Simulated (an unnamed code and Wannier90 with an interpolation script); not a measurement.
# What G₀W₀ does to the density of states of PbClF

PbClF, tetragonal, space group P4/nmm (No. 129), with a = 4.106 Å and c = 7.230 Å. LDA levels and G₀W₀ quasiparticle levels, both computed with the unnamed code and interpolated to a dense mesh through Wannier functions; each level is drawn as a Gaussian (σ = 0.23 eV), and only the bands next to the gap are shown, the empty ones as far up as the interpolation can be trusted.

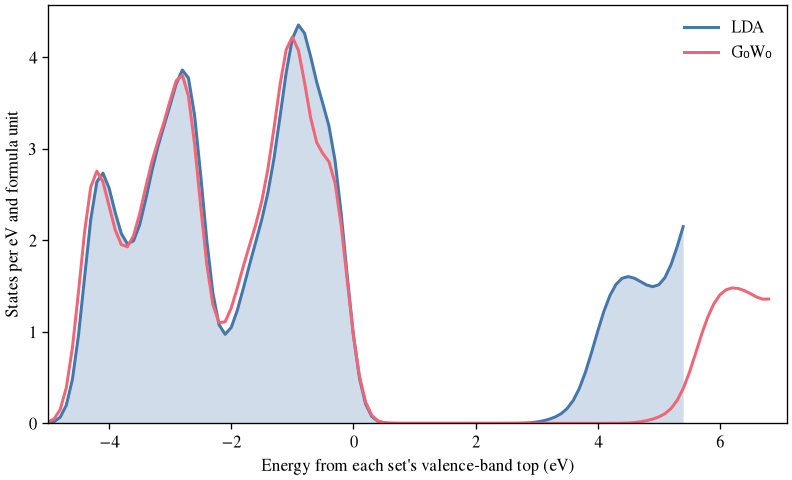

The quasiparticle correction widens the gap from 3.10 to 4.76 eV. The filled bands in the plot are 4.42 eV wide in LDA and 4.48 eV in G₀W₀. Spin–orbit coupling is left out. It splits the 6p states of Pb by over 1 eV, which narrows such gaps, often by several tenths of an eV. With larger bases and denser meshes the G₀W₀ gap would still shift a little. It also depends on the LDA levels that it starts from.

Wall times in the study that this comes from, which may hold more runs than are used here (LDA, PbClF, 6 atoms), on shared hosts:

| program | run | k-mesh | cutoff | empty bands | screening cutoff | frequencies | hardware | wall time |
| --- | --- | --- | --- | --- | --- | --- | --- | --- |
| unnamed code | G0W0 | 4×4×2 | 420 eV | 458 | 140 eV | contour deformation | 4 threads of Arm Neoverse V1 | 8.8 min |

Each time is that of one step. Some steps read the files of earlier runs, which need not all be listed here.
